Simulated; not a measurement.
**Run report: Cu4O, geometry relaxation (part 1 of 5)**

Cu4O (slab, 15 atoms in the cell), computed with DFT PBE+D3(BJ), scalar-relativistic, plane waves, PAW, no spin polarisation.

The structure derives from an entry of the Crystallography Open Database. The input holds or restrains some coordinates. It belongs to a series of runs on one base structure; here: 1 O3 a cell, upright, over a top Cu site. Figures and captions count atoms from 1; the log counts them from 0 in places.

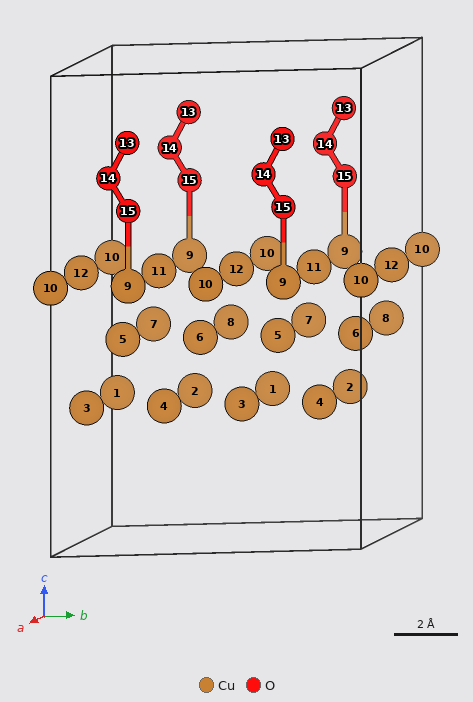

Figure 1. The starting structure (ball-and-stick view of the 1 × 2 repeat of the cell, with the vacuum cut short, seen slightly off an axis; atoms are numbered from 1 in the order of the input). An atom can appear more than once, as a periodic image.

**Input**
```yaml
crystal:
  lattice:
    - [5.0393684366, 0.0, 0.0]
    - [-2.5196842183, 4.3642210851, 0.0]
    - [0.0, 0.0, 24.3621270985]
  atoms:
    - { symbol: Cu, position: [0.3333333333, 0.1666666667, 0.3283785511] }
    - { symbol: Cu, position: [0.3333333333, 0.6666666667, 0.3283785511] }
    - { symbol: Cu, position: [0.8333333333, 0.1666666667, 0.3283785511] }
    - { symbol: Cu, position: [0.8333333333, 0.6666666667, 0.3283785511] }
    - { symbol: Cu, position: [0.6666666667, 0.3333333333, 0.4134204616] }
    - { symbol: Cu, position: [0.6666666667, 0.8333333333, 0.4134204616] }
    - { symbol: Cu, position: [0.1666666667, 0.3333333333, 0.4134204616] }
    - { symbol: Cu, position: [0.1666666667, 0.8333333333, 0.4134204616] }
    - { symbol: Cu, position: [0.0, 0.5, 0.4984606571] }
    - { symbol: Cu, position: [0.0, 0.0, 0.4984606571] }
    - { symbol: Cu, position: [0.5, 0.5, 0.4984606571] }
    - { symbol: Cu, position: [0.5, 0.0, 0.4984606571] }
    - { symbol: O, position: [-0.0026300693, 0.4929355444, 0.6925118572] }
    - { symbol: O, position: [-0.0559796228, 0.3500486356, 0.6430416284] }
    - { symbol: O, position: [0.0, 0.5, 0.600258008] }
basis:
  ecutwfc: 420
kpoints:
  mp_grid: { grid: [4, 4, 1] }
hamiltonian:
  xc: pbe
  dispersion: d3bj
scf:
  occupations: { method: gaussian, width: 0.1 }
output:
  forces: true
  eigenvalues: true
  write_density: true
  write_potential: true
  elf: true
  volumetric_format: npy
relax:
  adjacent_minimum: "off"
  f_tol: 0.04
  max_steps: 100
  constraints: [{ sites: [0, 1, 2, 3] }]
efield:
  axis: 3
  dipole_correction: true
  ramp_width: 0.04
```

Run on 4 threads of Arm Neoverse V1, 24 GiB of memory available, shared host.

Launched with:
```bash
dft run input.yaml --threads 4 --pin off --max-ram 10240MiB --backend cpu --events-out ev --progress --plain --runs-dir out
```

**What the program printed**
```
Engine: dft, aarch64-unknown-linux-gnu
Pseudopotentials: kind: paw
Pseudopotential: Cu, paw, valence charge 19, recommended cutoff 420 eV (normal), Cu.paw
Pseudopotential: O, paw, valence charge 6, recommended cutoff 420 eV (normal), O.paw
Functional definition: PBE
  parameter kappa = 0.804
  parameter beta = 0.06672455060314922
  exchange = pbe_x(kappa = kappa, mu = beta*pi^2/3)
  correlation = pbe_c(beta = beta)
Crystal: 15 atoms, lattice volume = 535.794 Å³
Basis set: ecut = 420 eV, 10587 PW (Γ), exchange–correlation on 72×72×360 points (8 copies of the dense FFT grid, shifted against one another)
Bands: 148, of which v1, the nominal top of the filled ones, is band 123 counted from 1 (122 counted from 0)
Symmetry: 1 space group operations
Space group: P1 (ITA 1), of the structure as read, at distance tolerance 8.1e-5 Å
k-points: 10 of 16 (time reversal used)
Non-local potential: Cu, projectors of the file, l = 0: 3, l = 1: 2, l = 2: 3, l = 3: 1
Non-local potential: O, projectors of the file, l = 0: 2, l = 1: 2, l = 2: 1
PAW form: soft (Blöchl's): semilocal exchange-correlation on the pseudo side does not see the compensation charge
PAW one-centre angular grid: Cu, 590 points (default); XC on 64 Gauss nodes
PAW one-centre angular grid: O, 110 points (default); XC on 64 Gauss nodes
Initial density: superposition of atomic densities (neutral atoms: chi_scale 0, normalization atom), corrected by the library's trained network
Initial wavefunctions: pseudopotential atomic-orbital guess
Functional: x = pbe(κ = 0.804, μ = 0.2195149727645171), c = pbe(β = 0.06672455060314922)
SCF iter   1: F=—  HF=-81196.903626 eV  |F-HF|=—  |Δ(HF+E_count)|=         —  Δρ=1.07e-2  dr2=1.46e0  ethr=1.77e-3  p=-0.296 e·Å  D=-9.98e-2 V/Å  ΔV_dip=2.43 eV  dr2_dipole=4.85e-1  V_vac-E_F(+/−)=7.06/4.62 eV  ⟨swp⟩=9.0  Hψ=7377  notcnv=0  defer=55
efield: sawtooth ramp at fractional position 0.9904 (placed from the atoms, in the widest stretch of the axis that holds none; the zero of the levels goes with the place), width 0.0400; the density the first Hamiltonian is built on has a dipole p = -0.296 e·Å; the dipole correction subtracts the counter field D = -9.98e-2 V/Å, which shifts the + side's vacuum level by +2.43 eV against the − side's; the planar-averaged density in the ramp window peaks in size at 7.5e-5 e/Å³
preconditioner: auto → LDOS  [metal: Δε(μ)=0.009 eV  Ē_g=8.976 eV  σ=0.100 eV  W_gap=0.05  n_scr=108 (ndim 8)  ℏωp=19.6 eV  f_vac=0.640  D(μ)=17.99/eV (n_scr^D=108)  β→1.0]
SCF iter   2: F=—  HF=-81196.862422 eV  |F-HF|=—  |Δ(HF+E_count)|=   4.12e-2  Δρ=1.42e-2  dr2=2.27e0  ethr=5.94e-4  p=-0.278 e·Å  D=-9.39e-2 V/Å  ΔV_dip=2.29 eV  dr2_dipole=4.88e-1  V_vac-E_F(+/−)=6.99/4.70 eV  ⟨swp⟩=2.8  Hψ=2523  notcnv=0  defer=167
SCF iter   3: F=—  HF=-81196.816118 eV  |F-HF|=—  |Δ(HF+E_count)|=   4.63e-2  Δρ=4.56e-3  dr2=5.25e-1  ethr=5.94e-4  p=-0.285 e·Å  D=-9.62e-2 V/Å  ΔV_dip=2.34 eV  dr2_dipole=2.59e-1  V_vac-E_F(+/−)=7.02/4.68 eV  ⟨swp⟩=2.0  Hψ=1843  notcnv=0  defer=161
SCF iter   4: F=—  HF=-81196.812980 eV  |F-HF|=—  |Δ(HF+E_count)|=   3.14e-3  Δρ=3.69e-3  dr2=3.77e-1  ethr=2.14e-4  p=-0.282 e·Å  D=-9.51e-2 V/Å  ΔV_dip=2.32 eV  dr2_dipole=1.79e-1  V_vac-E_F(+/−)=7.00/4.69 eV  ⟨swp⟩=1.2  Hψ=1312  notcnv=0  defer=161
SCF iter   5: F=—  HF=-81196.808234 eV  |F-HF|=—  |Δ(HF+E_count)|=   4.75e-3  Δρ=2.12e-3  dr2=1.55e-1  ethr=1.53e-4  p=-0.277 e·Å  D=-9.36e-2 V/Å  ΔV_dip=2.28 eV  dr2_dipole=8.05e-2  V_vac-E_F(+/−)=6.99/4.71 eV  ⟨swp⟩=1.0  Hψ=1310  notcnv=0  defer=161
SCF iter   6: F=—  HF=-81196.806190 eV  |F-HF|=—  |Δ(HF+E_count)|=   2.04e-3  Δρ=1.19e-3  dr2=4.96e-2  ethr=6.32e-5  p=-0.273 e·Å  D=-9.22e-2 V/Å  ΔV_dip=2.25 eV  dr2_dipole=2.55e-2  V_vac-E_F(+/−)=6.97/4.72 eV  ⟨swp⟩=1.1  Hψ=1378  notcnv=0  defer=161
SCF iter   7: F=—  HF=-81196.805526 eV  |F-HF|=—  |Δ(HF+E_count)|=   6.63e-4  Δρ=7.57e-4  dr2=6.86e-3  ethr=2.01e-5  p=-0.268 e·Å  D=-9.06e-2 V/Å  ΔV_dip=2.21 eV  dr2_dipole=6.35e-4  V_vac-E_F(+/−)=6.95/4.74 eV  ⟨swp⟩=1.1  Hψ=1311  notcnv=0  defer=161
SCF iter   8: F=—  HF=-81196.805229 eV  |F-HF|=—  |Δ(HF+E_count)|=   2.97e-4  Δρ=6.74e-4  dr2=2.83e-3  ethr=2.79e-6  p=-0.265 e·Å  D=-8.94e-2 V/Å  ΔV_dip=2.18 eV  dr2_dipole=1.56e-4  V_vac-E_F(+/−)=6.94/4.76 eV  ⟨swp⟩=1.9  Hψ=1940  notcnv=0  defer=160
SCF iter   9: F=—  HF=-81196.805057 eV  |F-HF|=—  |Δ(HF+E_count)|=   1.73e-4  Δρ=2.20e-4  dr2=5.56e-4  ethr=1.15e-6  p=-0.264 e·Å  D=-8.91e-2 V/Å  ΔV_dip=2.17 eV  dr2_dipole=1.50e-4  V_vac-E_F(+/−)=6.93/4.76 eV  ⟨swp⟩=2.0  Hψ=1974  notcnv=0  defer=159
SCF iter  10: F=—  HF=-81196.805357 eV  |F-HF|=—  |Δ(HF+E_count)|=   3.00e-4  Δρ=1.41e-4  dr2=1.26e-4  ethr=2.26e-7  p=-0.265 e·Å  D=-8.93e-2 V/Å  ΔV_dip=2.18 eV  dr2_dipole=1.51e-5  V_vac-E_F(+/−)=6.94/4.76 eV  ⟨swp⟩=2.0  Hψ=2079  notcnv=0  defer=157
SCF iter  11: F=-81196.805373 eV  HF=-81196.805400 eV  |F-HF|=2.66e-5  |Δ(HF+E_count)|=   4.31e-5  Δρ=5.21e-5  dr2=3.42e-5  ethr=1.63e-8  p=-0.265 e·Å  D=-8.94e-2 V/Å  ΔV_dip=2.18 eV  dr2_dipole=1.33e-5  V_vac-E_F(+/−)=6.94/4.76 eV  ⟨swp⟩=24.0  Hψ=16564  notcnv=0
SCF 1 converged in 11 iterations: F = -81196.805373 eV  dr2 = 3.42e-5
  greatest PAW one-centre occupation: 1.000 electrons in one spin orbital (limit 2), on the Cu atom at site 8 (counted from 0), in its partial waves of l = 0
relax step   1: F+E_penalty+E_count = -81196.80537296 eV  Δ(F+E_penalty+E_count) = +0.000e0 eV  max|allowed force component| = 3.861e0 eV/Å  Δτ_max = 0.0000 Å  (11 SCF iters, dr2 threshold 4.00e-5 eV, accepted)
Initial density: handed on by an earlier stage of this run
Initial wavefunctions: those handed on with the density
iter 1 solved again at ethr=1.96e-3 eV; its pass at ethr=3.10e-3 eV (dr2=4.83e0 eV) is discarded
SCF iter   1: F=—  HF=-81197.105343 eV  |F-HF|=—  |Δ(HF+E_count)|=         —  Δρ=2.74e-2  dr2=4.86e0  ethr=1.96e-3  p=-0.265 e·Å  D=-8.94e-2 V/Å  ΔV_dip=2.18 eV  dr2_dipole=1.61e0  V_vac-E_F(+/−)=6.98/4.80 eV  ⟨swp⟩=1.2  Hψ=5092  notcnv=0  defer=94
efield: sawtooth ramp at fractional position 0.9904 (handed on by an earlier solve), width 0.0400; the density the first Hamiltonian is built on has a dipole p = -0.265 e·Å; the dipole correction subtracts the counter field D = -8.94e-2 V/Å, which shifts the + side's vacuum level by +2.18 eV against the − side's; the planar-averaged density in the ramp window peaks in size at 2.5e-5 e/Å³
preconditioner: auto → LDOS  [metal: Δε(μ)=0.018 eV  Ē_g=8.973 eV  σ=0.100 eV  W_gap=0.10  n_scr=108 (ndim 8)  ℏωp=19.6 eV  f_vac=0.641  D(μ)=17.58/eV (n_scr^D=108)  β→1.0]
SCF iter   2: F=—  HF=-81196.895724 eV  |F-HF|=—  |Δ(HF+E_count)|=   2.10e-1  Δρ=6.88e-3  dr2=1.98e-1  ethr=1.96e-3  p=-0.257 e·Å  D=-8.66e-2 V/Å  ΔV_dip=2.11 eV  dr2_dipole=2.52e-2  V_vac-E_F(+/−)=6.87/4.76 eV  ⟨swp⟩=2.0  Hψ=2120  notcnv=0  defer=94
SCF iter   3: F=—  HF=-81196.996395 eV  |F-HF|=—  |Δ(HF+E_count)|=   1.01e-1  Δρ=5.52e-3  dr2=1.95e-1  ethr=8.05e-5  p=-0.258 e·Å  D=-8.71e-2 V/Å  ΔV_dip=2.12 eV  dr2_dipole=3.64e-2  V_vac-E_F(+/−)=6.87/4.75 eV  ⟨swp⟩=3.0  Hψ=2260  notcnv=0  defer=133
SCF iter   4: F=—  HF=-81197.003386 eV  |F-HF|=—  |Δ(HF+E_count)|=   6.99e-3  Δρ=4.59e-3  dr2=7.55e-2  ethr=7.93e-5  p=-0.258 e·Å  D=-8.72e-2 V/Å  ΔV_dip=2.12 eV  dr2_dipole=1.61e-3  V_vac-E_F(+/−)=6.87/4.75 eV  ⟨swp⟩=2.0  Hψ=2126  notcnv=0  defer=133
SCF iter   5: F=—  HF=-81196.995469 eV  |F-HF|=—  |Δ(HF+E_count)|=   7.92e-3  Δρ=2.93e-3  dr2=4.26e-2  ethr=3.07e-5  p=-0.258 e·Å  D=-8.71e-2 V/Å  ΔV_dip=2.12 eV  dr2_dipole=3.65e-3  V_vac-E_F(+/−)=6.86/4.74 eV  ⟨swp⟩=2.0  Hψ=2454  notcnv=0  defer=157
SCF iter   6: F=—  HF=-81196.998229 eV  |F-HF|=—  |Δ(HF+E_count)|=   2.76e-3  Δρ=1.79e-3  dr2=1.28e-2  ethr=1.73e-5  p=-0.258 e·Å  D=-8.73e-2 V/Å  ΔV_dip=2.13 eV  dr2_dipole=4.08e-4  V_vac-E_F(+/−)=6.87/4.74 eV  ⟨swp⟩=2.0  Hψ=1997  notcnv=0  defer=154
SCF iter   7: F=—  HF=-81196.996655 eV  |F-HF|=—  |Δ(HF+E_count)|=   1.57e-3  Δρ=1.04e-3  dr2=5.66e-3  ethr=5.21e-6  p=-0.259 e·Å  D=-8.74e-2 V/Å  ΔV_dip=2.13 eV  dr2_dipole=9.36e-4  V_vac-E_F(+/−)=6.86/4.74 eV  ⟨swp⟩=2.0  Hψ=2026  notcnv=0  defer=154
SCF iter   8: F=—  HF=-81196.997964 eV  |F-HF|=—  |Δ(HF+E_count)|=   1.31e-3  Δρ=8.65e-4  dr2=3.85e-3  ethr=2.30e-6  p=-0.258 e·Å  D=-8.72e-2 V/Å  ΔV_dip=2.12 eV  dr2_dipole=6.83e-4  V_vac-E_F(+/−)=6.86/4.74 eV  ⟨swp⟩=2.0  Hψ=1749  notcnv=0  defer=154
SCF iter   9: F=—  HF=-81196.998199 eV  |F-HF|=—  |Δ(HF+E_count)|=   2.35e-4  Δρ=5.04e-4  dr2=9.38e-4  ethr=1.57e-6  p=-0.258 e·Å  D=-8.71e-2 V/Å  ΔV_dip=2.12 eV  dr2_dipole=3.30e-5  V_vac-E_F(+/−)=6.86/4.74 eV  ⟨swp⟩=2.0  Hψ=1958  notcnv=0  defer=154
SCF iter  10: F=—  HF=-81196.998378 eV  |F-HF|=—  |Δ(HF+E_count)|=   1.79e-4  Δρ=2.69e-4  dr2=3.78e-4  ethr=3.81e-7  p=-0.257 e·Å  D=-8.70e-2 V/Å  ΔV_dip=2.12 eV  dr2_dipole=4.44e-6  V_vac-E_F(+/−)=6.86/4.74 eV  ⟨swp⟩=2.0  Hψ=2062  notcnv=0  defer=154
SCF iter  11: F=—  HF=-81196.998494 eV  |F-HF|=—  |Δ(HF+E_count)|=   1.16e-4  Δρ=1.83e-4  dr2=2.04e-4  ethr=1.54e-7  p=-0.257 e·Å  D=-8.69e-2 V/Å  ΔV_dip=2.12 eV  dr2_dipole=3.06e-6  V_vac-E_F(+/−)=6.86/4.74 eV  ⟨swp⟩=1.8  Hψ=1960  notcnv=0  defer=153
SCF iter  12: F=—  HF=-81196.998549 eV  |F-HF|=—  |Δ(HF+E_count)|=   5.53e-5  Δρ=1.17e-4  dr2=6.64e-5  ethr=4.07e-8  p=-0.257 e·Å  D=-8.68e-2 V/Å  ΔV_dip=2.12 eV  dr2_dipole=2.65e-7  V_vac-E_F(+/−)=6.86/4.74 eV  ⟨swp⟩=22.7  Hψ=15343  notcnv=0
SCF iter  13: F=-81196.998590 eV  HF=-81196.998607 eV  |F-HF|=1.64e-5  |Δ(HF+E_count)|=   5.73e-5  Δρ=6.62e-5  dr2=1.94e-5  ethr=2.70e-8  p=-0.257 e·Å  D=-8.68e-2 V/Å  ΔV_dip=2.11 eV  dr2_dipole=1.36e-6  V_vac-E_F(+/−)=6.85/4.74 eV  ⟨swp⟩=18.0  Hψ=15667  notcnv=0
SCF 2 converged in 13 iterations: F = -81196.998590 eV  dr2 = 1.94e-5
[... from here on the iterations of each SCF are left out, up to the last one ...]
relax step   2: F+E_penalty+E_count = -81196.99859028 eV  Δ(F+E_penalty+E_count) = -1.932e-1 eV  max|allowed force component| = 2.887e0 eV/Å  Δτ_max = 0.1692 Å  (13 SCF iters, dr2 threshold 1.00e-4 eV, accepted)
[... from here on the SCF iterations and repeated set-up lines of each step are left out, up to the last step ...]
SCF 3 converged in 11 iterations: F = -81197.243248 eV  dr2 = 2.43e-5
relax step   3: F+E_penalty+E_count = -81197.24324784 eV  Δ(F+E_penalty+E_count) = -2.447e-1 eV  max|allowed force component| = 1.401e0 eV/Å  Δτ_max = 0.1902 Å  (11 SCF iters, dr2 threshold 1.00e-4 eV, accepted)
SCF 4 converged in 14 iterations: F = -81197.463132 eV  dr2 = 3.08e-5
relax step   4: F+E_penalty+E_count = -81197.46313247 eV  Δ(F+E_penalty+E_count) = -2.199e-1 eV  max|allowed force component| = 1.063e0 eV/Å  Δτ_max = 0.1930 Å  (14 SCF iters, dr2 threshold 1.00e-4 eV, accepted)
SCF 5 converged in 15 iterations: F = -81197.574607 eV  dr2 = 1.73e-5
relax step   5: F+E_penalty+E_count = -81197.57460657 eV  Δ(F+E_penalty+E_count) = -1.115e-1 eV  max|allowed force component| = 9.342e-1 eV/Å  Δτ_max = 0.1943 Å  (15 SCF iters, dr2 threshold 1.00e-4 eV, accepted)
SCF 6 converged in 14 iterations: F = -81197.659074 eV  dr2 = 2.91e-5
relax step   6: F+E_penalty+E_count = -81197.65907437 eV  Δ(F+E_penalty+E_count) = -8.447e-2 eV  max|allowed force component| = 3.924e-1 eV/Å  Δτ_max = 0.2000 Å  (14 SCF iters, dr2 threshold 1.00e-4 eV, accepted)
SCF 7 converged in 14 iterations: F = -81197.751096 eV  dr2 = 2.39e-5
relax step   7: F+E_penalty+E_count = -81197.75109646 eV  Δ(F+E_penalty+E_count) = -9.202e-2 eV  max|allowed force component| = 5.691e-1 eV/Å  Δτ_max = 0.1949 Å  (14 SCF iters, dr2 threshold 2.72e-5 eV, accepted)
SCF 8 converged in 15 iterations: F = -81197.910603 eV  dr2 = 1.27e-5
relax step   8: F+E_penalty+E_count = -81197.91060327 eV  Δ(F+E_penalty+E_count) = -1.595e-1 eV  max|allowed force component| = 7.122e-1 eV/Å  Δτ_max = 0.1992 Å  (15 SCF iters, dr2 threshold 5.71e-5 eV, accepted)
SCF 9 converged in 14 iterations: F = -81198.137443 eV  dr2 = 4.36e-5
relax step   9: F+E_penalty+E_count = -81198.13744277 eV  Δ(F+E_penalty+E_count) = -2.268e-1 eV  max|allowed force component| = 8.040e-1 eV/Å  Δτ_max = 0.1951 Å  (14 SCF iters, dr2 threshold 1.00e-4 eV, accepted)
SCF 10 converged in 14 iterations: F = -81198.366266 eV  dr2 = 9.34e-6
relax step  10: F+E_penalty+E_count = -81198.36626614 eV  Δ(F+E_penalty+E_count) = -2.288e-1 eV  max|allowed force component| = 8.604e-1 eV/Å  Δτ_max = 0.2000 Å  (14 SCF iters, dr2 threshold 1.00e-4 eV, accepted)
SCF 11 converged in 14 iterations: F = -81198.474755 eV  dr2 = 1.74e-5
relax step  11: F+E_penalty+E_count = -81198.47475534 eV  Δ(F+E_penalty+E_count) = -1.085e-1 eV  max|allowed force component| = 4.933e-1 eV/Å  Δτ_max = 0.1944 Å  (14 SCF iters, dr2 threshold 1.00e-4 eV, accepted)
SCF 12 converged in 13 iterations: F = -81198.539172 eV  dr2 = 1.51e-5
relax step  12: F+E_penalty+E_count = -81198.53917243 eV  Δ(F+E_penalty+E_count) = -6.442e-2 eV  max|allowed force component| = 4.988e-1 eV/Å  Δτ_max = 0.2000 Å  (13 SCF iters, dr2 threshold 8.00e-5 eV, accepted)
SCF 13 converged in 13 iterations: F = -81198.572885 eV  dr2 = 3.05e-5
relax step  13: F+E_penalty+E_count = -81198.57288484 eV  Δ(F+E_penalty+E_count) = -3.371e-2 eV  max|allowed force component| = 1.589e-1 eV/Å  Δτ_max = 0.2000 Å  (13 SCF iters, dr2 threshold 8.18e-5 eV, accepted)
SCF 14 converged in 15 iterations: F = -81198.593036 eV  dr2 = 1.51e-6
relax step  14: F+E_penalty+E_count = -81198.59303603 eV  Δ(F+E_penalty+E_count) = -2.015e-2 eV  max|allowed force component| = 5.026e-1 eV/Å  Δτ_max = 0.2000 Å  (15 SCF iters, dr2 threshold 2.56e-6 eV, accepted)
SCF 15 converged in 13 iterations: F = -81198.611633 eV  dr2 = 1.06e-5
relax step  15: F+E_penalty+E_count = -81198.61163308 eV  Δ(F+E_penalty+E_count) = -1.860e-2 eV  max|allowed force component| = 7.079e-1 eV/Å  Δτ_max = 0.1936 Å  (13 SCF iters, dr2 threshold 2.56e-5 eV, accepted)
SCF 16 converged in 11 iterations: F = -81198.639359 eV  dr2 = 5.01e-5
relax step  16: F+E_penalty+E_count = -81198.63935932 eV  Δ(F+E_penalty+E_count) = -2.773e-2 eV  max|allowed force component| = 2.957e-1 eV/Å  Δτ_max = 0.1904 Å  (11 SCF iters, dr2 threshold 1.00e-4 eV, accepted)
SCF 17 converged in 13 iterations: F = -81198.672134 eV  dr2 = 4.27e-6
relax step  17: F+E_penalty+E_count = -81198.67213352 eV  Δ(F+E_penalty+E_count) = -3.277e-2 eV  max|allowed force component| = 1.012e-1 eV/Å  Δτ_max = 0.1951 Å  (13 SCF iters, dr2 threshold 1.53e-5 eV, accepted)
SCF 18 converged in 16 iterations: F = -81198.703935 eV  dr2 = 6.47e-8
relax step  18: F+E_penalty+E_count = -81198.70393495 eV  Δ(F+E_penalty+E_count) = -3.180e-2 eV  max|allowed force component| = 7.323e-2 eV/Å  Δτ_max = 0.1950 Å  (16 SCF iters, accepted)
SCF 19 converged in 15 iterations: F = -81198.730469 eV  dr2 = 9.16e-8
relax step  19: F+E_penalty+E_count = -81198.73046862 eV  Δ(F+E_penalty+E_count) = -2.653e-2 eV  max|allowed force component| = 1.094e-1 eV/Å  Δτ_max = 0.1950 Å  (15 SCF iters, accepted)
SCF 20 converged in 12 iterations: F = -81198.748971 eV  dr2 = 3.88e-6
relax step  20: F+E_penalty+E_count = -81198.74897143 eV  Δ(F+E_penalty+E_count) = -1.850e-2 eV  max|allowed force component| = 1.771e-1 eV/Å  Δτ_max = 0.1960 Å  (12 SCF iters, dr2 threshold 6.26e-6 eV, accepted)
SCF 21 converged in 13 iterations: F = -81198.764954 eV  dr2 = 2.92e-6
relax step  21: F+E_penalty+E_count = -81198.76495364 eV  Δ(F+E_penalty+E_count) = -1.598e-2 eV  max|allowed force component| = 9.983e-2 eV/Å  Δτ_max = 0.1942 Å  (13 SCF iters, dr2 threshold 3.14e-5 eV, accepted)
SCF 22 converged in 16 iterations: F = -81198.775234 eV  dr2 = 1.31e-8
relax step  22: F+E_penalty+E_count = -81198.77523425 eV  Δ(F+E_penalty+E_count) = -1.028e-2 eV  max|allowed force component| = 1.529e-1 eV/Å  Δτ_max = 0.1946 Å  (16 SCF iters, dr2 threshold 3.17e-6 eV, accepted)
SCF 23 converged in 13 iterations: F = -81198.781389 eV  dr2 = 3.56e-6
relax step  23: F+E_penalty+E_count = -81198.78138907 eV  Δ(F+E_penalty+E_count) = -6.155e-3 eV  max|allowed force component| = 5.670e-2 eV/Å  Δτ_max = 0.2000 Å  (13 SCF iters, dr2 threshold 7.43e-6 eV, accepted)
SCF 24 converged in 16 iterations: F = -81198.788621 eV  dr2 = 5.12e-8
relax step  24: F+E_penalty+E_count = -81198.78862071 eV  Δ(F+E_penalty+E_count) = -7.232e-3 eV  max|allowed force component| = 2.074e-1 eV/Å  Δτ_max = 0.1950 Å  (16 SCF iters, accepted)
SCF 25 converged in 13 iterations: F = -81198.796424 eV  dr2 = 1.47e-6
```

Run time: the PBE+D3(BJ) relaxation behind this (15 atoms in its input) needed 20 min (wall time) on 4 threads of Arm Neoverse V1. The machine was shared, so the time is rough. The program was a development build.
